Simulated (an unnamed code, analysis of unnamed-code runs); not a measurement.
## Al2ZnS4 (Fd-3m):H_i (0), local modes and isotope shifts

Aim: the vibrational modes that H_i brings to Al2ZnS4 (Fd-3m) at charge 0. Model: a cell of 56 host atoms with 1 H put in, relaxed beforehand.

Program: the unnamed code. Level of theory: plane-wave PAW DFT, PBEsol; finite-displacement force constants among the atoms nearest to a defect, the others at rest; PAW set soft_1. Results are calculated unless marked as measured.

**1. Starting point**

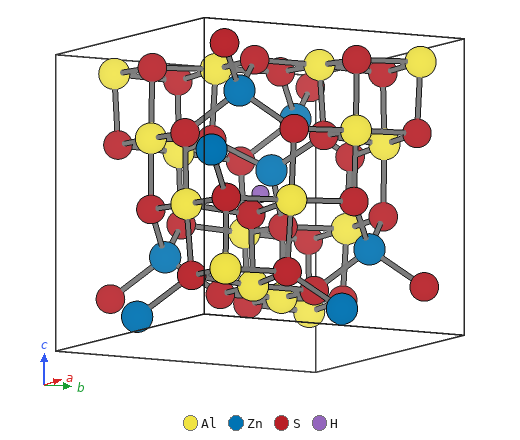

Start, viewed from a free direction; aluminium yellow, zinc blue, sulfur red, hydrogen purple.

The cell holds 57 atoms: 16 Al, 8 Zn, 32 S and 1 H. Cell: a = 9.974 Å, b = 9.974 Å, c = 9.974 Å, α = 90.0°, β = 90.0°, γ = 90.0°. It derives from Al2ZnS4 (space group Fd-3m). Nearest the centre at fractional (0.317, 0.683, 0.683): H57 at 0.05 Å, S26 at 1.43 Å, Zn18 at 1.78 Å, S50 at 2.99 Å, S54 at 3.00 Å, S34 at 3.00 Å, Al6 at 3.29 Å, Al1 at 3.29 Å.

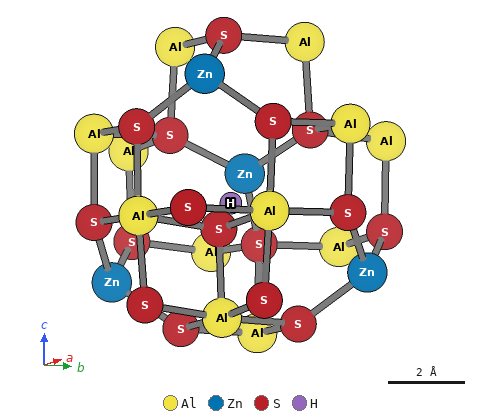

The atoms within 5 Å of the centre.

The cell's shortest repeat is 10.0 Å.

**2. Vibrational modes, charge 0, moment 1**

Displacing only the atoms next to the defect is far cheaper than the whole cell and serves for modes that stay there; each atom costs up to six self-consistent solves.

The 6 atoms nearest to the defect's light atom are displaced in turn, the others stay at rest.

Input file phon.q0_M1/input.yaml:

```yaml
crystal:
  lattice:
    - [9.97351626, 0.0, 0.0]
    - [0.0, 9.97351626, 0.0]
    - [0.0, 0.0, 9.97351626]
  atoms:
    - { symbol: Al, position: [0.37873811368, 0.36452858731, 0.62185667882] }
    - { symbol: Al, position: [0.37625001384, 0.87735065857, 0.12781135263] }
    - { symbol: Al, position: [0.87591121818, 0.37466166341, 0.1246287608] }
    - { symbol: Al, position: [0.87272200554, 0.87726793861, 0.62430295228] }
    - { symbol: Al, position: [0.37625869373, 0.12734504122, 0.87784050854] }
    - { symbol: Al, position: [0.37866599362, 0.62139555245, 0.36501234186] }
    - { symbol: Al, position: [0.87590518079, 0.12412743183, 0.37518387006] }
    - { symbol: Al, position: [0.87268354717, 0.62378500326, 0.87779832096] }
    - { symbol: Al, position: [0.12271621873, 0.12725046626, 0.62429720817] }
    - { symbol: Al, position: [0.12267343003, 0.62378062001, 0.12776432751] }
    - { symbol: Al, position: [0.62535920017, 0.12409232506, 0.12460870613] }
    - { symbol: Al, position: [0.63546029666, 0.62122774476, 0.62176915079] }
    - { symbol: Al, position: [0.12507822759, 0.37310198604, 0.87541434274] }
    - { symbol: Al, position: [0.12508227775, 0.87492137593, 0.37357201148] }
    - { symbol: Al, position: [0.62643590436, 0.3735939427, 0.3741117093] }
    - { symbol: Al, position: [0.62688336891, 0.87493976853, 0.8754292643] }
    - { symbol: Zn, position: [0.25009810193, 0.24871984056, 0.2492786957] }
    - { symbol: Zn, position: [0.214443518, 0.78561105206, 0.7861776876] }
    - { symbol: Zn, position: [0.75141412327, 0.24865266296, 0.75052922033] }
    - { symbol: Zn, position: [0.75137469135, 0.74996821492, 0.2492523386] }
    - { symbol: Zn, position: [-0.00076354224, 0.00073778909, 0.00119945768] }
    - { symbol: Zn, position: [0.00149538456, 0.49844162359, 0.49895021058] }
    - { symbol: Zn, position: [0.50155060225, -0.00149641638, 0.49896084221] }
    - { symbol: Zn, position: [0.50154228904, 0.49845648951, -0.00098797831] }
    - { symbol: S, position: [0.38496353711, 0.11655752815, 0.1170502351] }
    - { symbol: S, position: [0.40038835309, 0.59963320507, 0.6001930223] }
    - { symbol: S, position: [0.88351723338, 0.11647496497, 0.61555163756] }
    - { symbol: S, position: [0.88347264971, 0.61504405766, 0.11701094069] }
    - { symbol: S, position: [0.36640274853, 0.36648000286, 0.86372763431] }
    - { symbol: S, position: [0.3663986642, 0.86325356688, 0.36695676879] }
    - { symbol: S, position: [0.86728485676, 0.36477783274, 0.3652672414] }
    - { symbol: S, position: [0.86643507997, 0.86567371106, 0.86616759976] }
    - { symbol: S, position: [0.38534426389, 0.38112655347, 0.38159920697] }
    - { symbol: S, position: [0.38486381361, 0.88961568892, 0.89006859959] }
    - { symbol: S, position: [0.88459302235, 0.38389429153, 0.88426998928] }
    - { symbol: S, position: [0.88460130135, 0.88375869293, 0.3844260147] }
    - { symbol: S, position: [0.36537930025, 0.12907964866, 0.63517538709] }
    - { symbol: S, position: [0.36535534434, 0.63467082642, 0.12957450724] }
    - { symbol: S, position: [0.86592806666, 0.13410653724, 0.1346378954] }
    - { symbol: S, position: [0.87092181875, 0.63462954511, 0.63515507773] }
    - { symbol: S, position: [0.1367729649, 0.36645691226, 0.63410534052] }
    - { symbol: S, position: [0.13430345345, 0.86568525385, 0.13404204899] }
    - { symbol: S, position: [0.63523022448, 0.36476051473, 0.13324646741] }
    - { symbol: S, position: [0.63352967876, 0.86319160895, 0.63410571775] }
    - { symbol: S, position: [0.13431816755, 0.13355500767, 0.86617092095] }
    - { symbol: S, position: [0.13674641454, 0.63360669783, 0.36694925599] }
    - { symbol: S, position: [0.63522635476, 0.13273061737, 0.36525850482] }
    - { symbol: S, position: [0.6335233636, 0.63359914553, 0.86369861703] }
    - { symbol: S, position: [0.11630703875, 0.38386644953, 0.11593383081] }
    - { symbol: S, position: [0.11053934319, 0.88941672749, 0.61566791465] }
    - { symbol: S, position: [0.61903725118, 0.38094068021, 0.61518469162] }
    - { symbol: S, position: [0.61617595388, 0.88370414773, 0.11594491698] }
    - { symbol: S, position: [0.11628714598, 0.11541547653, 0.38441077781] }
    - { symbol: S, position: [0.1104393284, 0.61515390315, 0.88997639154] }
    - { symbol: S, position: [0.61616977243, 0.11543658739, 0.88424570337] }
    - { symbol: S, position: [0.61894716588, 0.6146743569, 0.38151288136] }
    - { symbol: H, position: [0.31570429035, 0.68506527459, 0.68660210927] }
  host:
    repeats: [1, 1, 1]
    atoms:
      - { symbol: Al, position: [0.375, 0.375, 0.625] }
      - { symbol: Al, position: [0.375, 0.875, 0.125] }
      # ... 54 more atoms of the perfect host
basis:
  ecutwfc: 420
  xc_grid: 2
hamiltonian:
  xc: pbesol
  pseudopotentials: { kind: paw, paw: { folder: soft_1 }, xc_functional: pbe }
kpoints:
  mp_grid: { grid: [1, 1, 1] }
magnetization:
  spin_polarized: true
  initial_magnetization: 1
  spin_locking: { lock_magnetization: hard }
scf:
  occupations: { method: fermi_dirac, width: 0.01 }
  max_iter: 60
output: {}
checkpoint:
  read: "../q0_M1.relax_smeared.run"
  write: "../phon.q0_M1.run"
  compress: false
  write_wavefunctions: false
  write_every: 100000
phonons:
  supercell: [1, 1, 1]
  displaced_sites: [17, 25, 33, 49, 53, 56]
```

Launch:

```
> dft run input.yaml --threads 4 --pin off --max-ram 7536MiB --backend cpu --events-out ev --progress --plain --runs-dir out
```

Numbers of over 12 decimals in the logs are rounded to 6 here.

The program printed:

```text
[... repeated set-up lines and file paths are left out, and long positions are rounded to six places ...]
Engine: dft, aarch64-unknown-linux-gnu
Pseudopotentials: kind: paw
Pseudopotential: Al, paw, valence charge 3, recommended cutoff 420 eV (normal), soft_1/Al.paw
Pseudopotential: Zn, paw, valence charge 12, recommended cutoff 420 eV (normal), soft_1/Zn.paw
Pseudopotential: S, paw, valence charge 6, recommended cutoff 420 eV (normal), soft_1/S.paw
Pseudopotential: H, paw, valence charge 1, recommended cutoff 420 eV (normal), soft_1/H.paw
Functional definition: PBEsol
  exchange = pbesol_x
  correlation = pbesol_c
Crystal: 57 atoms, lattice volume = 992.076 Å³
Basis set: ecut = 420 eV, 19381 PW (Γ), exchange–correlation on 144×144×144 points (8 copies of the dense FFT grid, shifted against one another)
Bands: 226, of which v1, the nominal top of the filled ones, is band 169 counted from 1 (168 counted from 0)
Symmetry: 1 space group operations
k-points: 1
Non-local potential: Al, projectors of the file, l = 0: 2, l = 1: 2, l = 2: 1
Non-local potential: Zn, projectors of the file, l = 0: 2, l = 1: 2, l = 2: 3, l = 3: 1
Non-local potential: S, projectors of the file, l = 0: 2, l = 1: 2, l = 2: 1
Non-local potential: H, projectors of the file, l = 0: 2, l = 1: 1
PAW form: soft (Blöchl's): semilocal exchange-correlation on the pseudo side does not see the compensation charge
PAW frozen core: Al, regenerated for the run's functional, and the local potential with it (the file was generated under x = pbe(κ = 0.804, μ = 0.219515), c = pbe(β = 0.066725))
PAW frozen core: Zn, regenerated for the run's functional, and the local potential with it (the file was generated under x = pbe(κ = 0.804, μ = 0.219515), c = pbe(β = 0.066725))
PAW frozen core: S, regenerated for the run's functional, and the local potential with it (the file was generated under x = pbe(κ = 0.804, μ = 0.219515), c = pbe(β = 0.066725))
PAW one-centre angular grid: Al, 110 points (default); XC on 64 Gauss nodes
PAW one-centre angular grid: Zn, 590 points (default); XC on 64 Gauss nodes
PAW one-centre angular grid: S, 110 points (default); XC on 64 Gauss nodes
PAW one-centre angular grid: H, 110 points (default); XC on 64 Gauss nodes
Initial density: read from a saved state, or passed on in memory by an earlier SCF of this step, an earlier step, the calling program or the single point that the run made first
Starting moments: Σ|m| = 1 μB on 57 of 57 sites; this step starts from the density that it was given
Initial wavefunctions: those read from a saved state, or passed on in memory by an earlier step or the calling program
Functional: x = pbesol(κ = 0.804, μ = 0.123457), c = pbesol(β = 0.046)
iter 1 solved again at ethr=1.00e-12 eV; its pass at ethr=3.10e-3 eV (dr2=2.29e-9 eV) is discarded
SCF iter   1: F=—  HF=-63027.989863 eV  |F-HF|=—  |Δ(HF+E_count)|=         —  Δρ=2.23e-7 (↑2.23e-7 ↓2.21e-7)  dr2=2.16e-9  dr2_m=4.23e-12  M=1.000 μB ∫|m|=1.093 μB  β_m=0.30  ethr=1.00e-12  ⟨swp⟩=3.0  Hψ=1602  notcnv=0
preconditioner: auto → Resta (q_TF=auto, 2.279 Å⁻¹)  ε∞=5.1  [insulator: Δε(μ)=0.357 eV  Ē_g=10.656 eV  σ=0.010 eV  W_gap=1.00  n_scr=202 (ndim 8)  ℏωp=21.6 eV  f_vac=0.001  D(μ)=0.00/eV (n_scr^D=0)  ε∞_Penn≈5.1]
spin=Collinear: Resta preconditioning applied to the charge; magnetization (m = ρ↑ − ρ↓) channel mixes plain (no charge-response kernel on spin).
SCF iter   2: F=—  HF=-63027.989863 eV  |F-HF|=—  |Δ(HF+E_count)|=  8.00e-11  Δρ=1.08e-7 (↑1.08e-7 ↓1.07e-7)  dr2=9.47e-10  dr2_m=2.96e-12  M=1.000 μB ∫|m|=1.093 μB  β_m=0.42  ethr=1.00e-12  ⟨swp⟩=2.0  Hψ=496  notcnv=0
SCF iter   3: F=—  HF=-63027.989863 eV  |F-HF|=—  |Δ(HF+E_count)|=  3.64e-10  Δρ=7.41e-8 (↑7.41e-8 ↓7.32e-8)  dr2=4.22e-10  dr2_m=1.30e-12  M=1.000 μB ∫|m|=1.093 μB  β_m=0.59  ethr=1.00e-12  ⟨swp⟩=1.0  Hψ=452  notcnv=0
[...]
SCF 12 converged in 9 iterations: F = -63027.989829 eV  dr2 = 5.74e-12
[...]
SCF 13 converged in 5 iterations: F = -63027.989828 eV  dr2 = 4.55e-12
[...]
SCF 14 converged in 9 iterations: F = -63027.989836 eV  dr2 = 2.18e-12
[...]
SCF 33 converged in 5 iterations: F = -63027.989837 eV  dr2 = 2.14e-12
[...]
SCF 34 converged in 9 iterations: F = -63027.989835 eV  dr2 = 4.68e-12
[...]
SCF 35 converged in 5 iterations: F = -63027.989821 eV  dr2 = 3.31e-12
[...]
SCF 36 converged in 9 iterations: F = -63027.989825 eV  dr2 = 4.55e-12
[...]
SCF 37 converged in 5 iterations: F = -63027.989830 eV  dr2 = 3.56e-12
SCF converged after 4 iterations
Magnetization: 1.0000 μB (169.0000 up, 168.0000 down)
Absolute magnetization: 1.1036 μB (∫|ρ↑−ρ↓|, with the PAW one-centre terms)
Spin contamination: 0.0013 ħ² per cell (⟨S²⟩ above its minimum at these occupations)
Per-site moments (μB) at R_I (Å): [(0.00255263, 0.971759), (0.00278189, 0.980033), (0.00136992, 0.989937), [... 54 left out ...]
Free energy (F): -63027.989863 eV
Harris-Foulkes:  -63027.989863 eV  (|F-HF|=2.91e-11)
Internal energy: -63027.989863 eV  (E = F + TS)
E sigma→0 (E₀):  -63027.989863 eV
Fermi energy:    8.202926 (↑ 8.241673, ↓ 7.280622) eV
--- Per-component energies (eV) ---
  E_band       = 311.106069
  E_kinetic    = 5030.480032
  E_local      = -22229.652290  (includes V_loc(G=0)·N_el)
  E_nonlocal   = 7816.350477
  E_hartree    = 8498.537476
  E_xc         = -4085.230841
  E_vxc        = -3587.570422  (∫ρ·V_xc dr)
  E_paw        = -41135.227610  (= ΣΔE_a)
  E_vpaw       = -3715.574020  (= ΣTr[D̂ρ^β])
  E_aug_tail   = -0.002788  (compensation charges beyond the density's cutoff)
  E_ewald      = -16931.911770
  E_core_change = 8.667452  (= ΣΔE_core)
  E_smearing   = -0.000000  (= −TS)
  E_closure    = 0.000000  (closes the sum)
  Σ components = -63027.989863   (vs F -63027.989863, Δ=0.00e0)
--- Forces (eV/Å), atoms counted from 1 ---
  atom   1  Al    -0.00034528     0.00436945    -0.00137569
  atom   2  Al    -0.00064334     0.00229275    -0.00196379
  [... 3 atoms left out ...]
  atom   6  Al    -0.00049738    -0.00190174     0.00601622
  [... 5 atoms left out ...]
  atom  12  Al    -0.00350727     0.00082319     0.00155932
  [... 5 atoms left out ...]
  atom  18  Zn    -0.00063211     0.00053624    -0.00129481
  [... 7 atoms left out ...]
  atom  26  S     -0.00370795     0.00280795    -0.00090957
  [... 3 atoms left out ...]
  atom  30  S      0.00006528    -0.00034342    -0.00047797
  [... 3 atoms left out ...]
  atom  34  S      0.00055570    -0.00018988     0.00068989
  [... 15 atoms left out ...]
  atom  50  S      0.00065156     0.00094402     0.00021157
  [... 3 atoms left out ...]
  atom  54  S      0.00085458    -0.00016673     0.00144347
  [... 2 atoms left out ...]
  atom  57  H      0.00125889    -0.00153067    -0.00235669
  max |Σ_I F_I| component: 5.71e-7 eV/Å
--- Band table (eV) ---
  k-point 0 ↑: bands = ["-7.7631", "-7.2125", "-6.9301", "-6.9294", [... 218 left out ...] "13.5497", "13.5505", "13.5693", "13.5891"]
  k-point 0 ↓: bands = ["-7.7318", "-7.1253", "-6.9144", "-6.9139", [... 218 left out ...] "13.5690", "13.5716", "13.5858", "13.6264"]
--- Phonons: 36 displaced members + reference (amplitude 0.0025 Å, Σ member SCF iterations 249) ---
  symmetry images taken by strict's conditions (phonons.symmetry_images: auto; settled by no image being taken that strict refuses)
  force constants formed among 6 of 57 sites (Zn 17, S 25, S 33, S 49, S 53, H 56); the other 51 at rest. The modes move the named sites alone.
  the frequencies, the zero-point energy and the sums are of the block with the acoustic sum rule laid on its rows. Row sums over every site: 1.9e-4 eV/Å² at the most
  transpose residual: 1.2e-4 eV/Å²
  largest component of a force at the reference: 3.7e-3 eV/Å on a named site, 6.0e-3 eV/Å on a site at rest
  frequencies among the named sites at Γ of the cell (cm⁻¹): 115.79 140.11 140.52 214.28 219.20 250.44 263.96 264.02 266.87 267.28 267.74 297.66 299.08 325.75 343.09 389.03 389.72 1676.98
  unstable modes among the named sites: 0
  frequencies as built, with no sum rule (cm⁻¹): 115.79 140.11 140.52 214.29 219.17 250.44 263.96 264.02 266.87 267.28 267.74 297.67 299.07 325.75 343.09 389.03 389.71 1676.97
  zero-point energy: 0.380105 eV/cell   skipped modes (ω ≤ 0): 0
  not written: the harmonic force-constant file, the file of eigenvectors (these modes' are written with the force constants), the density of states and the dispersion, which are of every site
```

The job ended after 5 min (4 threads of Arm Neoverse V2, shared host; peak memory 1.6 GiB; 20 min of CPU time).

Frequencies (cm⁻¹): 116, 140, 141, 214, 219, 250, 264, 264, 267, 267, 268, 298, 299, 326, 343, 389, 390, 1677.

The highest modes, neighbours within 0.3 cm⁻¹ together, with the atoms that hold the largest share of the mass-weighted motion:

| mode (cm⁻¹) | modes | mostly on | share |
| --- | --- | --- | --- |
| 1677 | 1 | H57 | 0.98 |
| 390 | 1 | 3 S atoms | 0.74 |
| 389 | 1 | 3 S atoms | 0.75 |
| 343 | 1 | 3 S atoms | 0.99 |
| 326 | 1 | S26 | 0.89 |
| 299 | 1 | 4 S atoms | 0.61 |
| 298 | 1 | 4 S atoms | 0.65 |
| 268 | 1 | 3 S atoms | 0.99 |
| 267 | 1 | 3 S atoms | 0.94 |
| 267 | 1 | 3 S atoms | 0.93 |
| 264 | 2 | 4 S atoms | 1.00 |

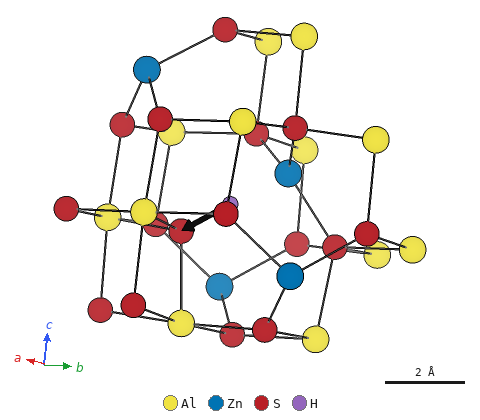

Displacements in the mode at 1677 cm⁻¹; arrows are exaggerated.

The same force constants with one atom's mass changed (harmonic; one of equivalent atoms and modes; a selection: the three modes with most weight on each atom were tried, and rows pass where the shift fits the atom's share). 0.113 u is the muon, whose zero-point motion makes the harmonic value poor.

| atom | mass (u) | new mass (u) | mode (cm⁻¹) | with the new mass (cm⁻¹) | old over new |
| --- | --- | --- | --- | --- | --- |
| H57 | 1.008 | 0.113 | 1677 | 4966 | 0.338 |
| H57 | 1.008 | 2.014 | 1677 | 1196 | 1.402 |
| H57 | 1.008 | 3.016 | 1677 | 986 | 1.702 |
| S34 | 32.060 | 33.968 | 390 | 385 | 1.013 |
| S26 | 32.060 | 33.968 | 326 | 318 | 1.026 |
| S26 | 32.060 | 33.968 | 267 | 265 | 1.008 |
| S34 | 32.060 | 33.968 | 264 | 261 | 1.013 |

**3. Summary of results**

```yaml
atoms_displaced: 6
highest_modes: 1677, 390, 389, 343 cm⁻¹
highest_mode_lies_on: H57, share 0.98
```

What this shows: The highest mode among the displaced atoms lies at 1677 cm⁻¹, with a share of 0.98 on H57. More than 3 % above the host's highest zone-centre mode (472 cm⁻¹, from a linear-response run of the host's unit cell, which may be at another functional or a lower cutoff, so it is good to some per cent) lie 1677 cm⁻¹ (H57). A mode above the host's spectrum can't spread into the crystal, and holding atoms can only lower the highest mode, so that one is local unless the host has higher modes off the zone centre. In the relaxed cell the nearest neighbours of H57 are S26 at 1.48 Å, Zn18 at 1.74 Å and S34 at 2.96 Å. Whether the electrons beyond those of H⁺ bind to the hydrogen or fill the cell's lowest conduction state wasn't tested here; in the second case these are the modes of H⁺ beside free electrons. Deuterium moves the 1677 cm⁻¹ mode to 1196 cm⁻¹, a ratio of 1.402 against √2 = 1.414 for a hydrogen on a fixed wall. These values are harmonic: anharmonicity lowers a free stretch of hydrogen by some per cent, and for hydrogen in a short hydrogen bond or a bridge it is much larger. Limits: harmonic modes at zero temperature, the far atoms held, one cell of 57 atoms sampled at the zone centre, and PBEsol's own bond lengths, which move frequencies by a few per cent.

[Logs are printed without paths, hosts, clocks, repeated set-up lines and the standing remarks that a program may print on its own settings, such as how far it seeks lower states.]

[Hosts, paths, dates, database ids (printed as entryN), source tags and the programs' standing remarks are cut or masked in the printed files.]

[For some hosts the program warned that the k-mesh of the response run may be too coarse for force constants and the static dielectric constant; such warnings are not shown here.]
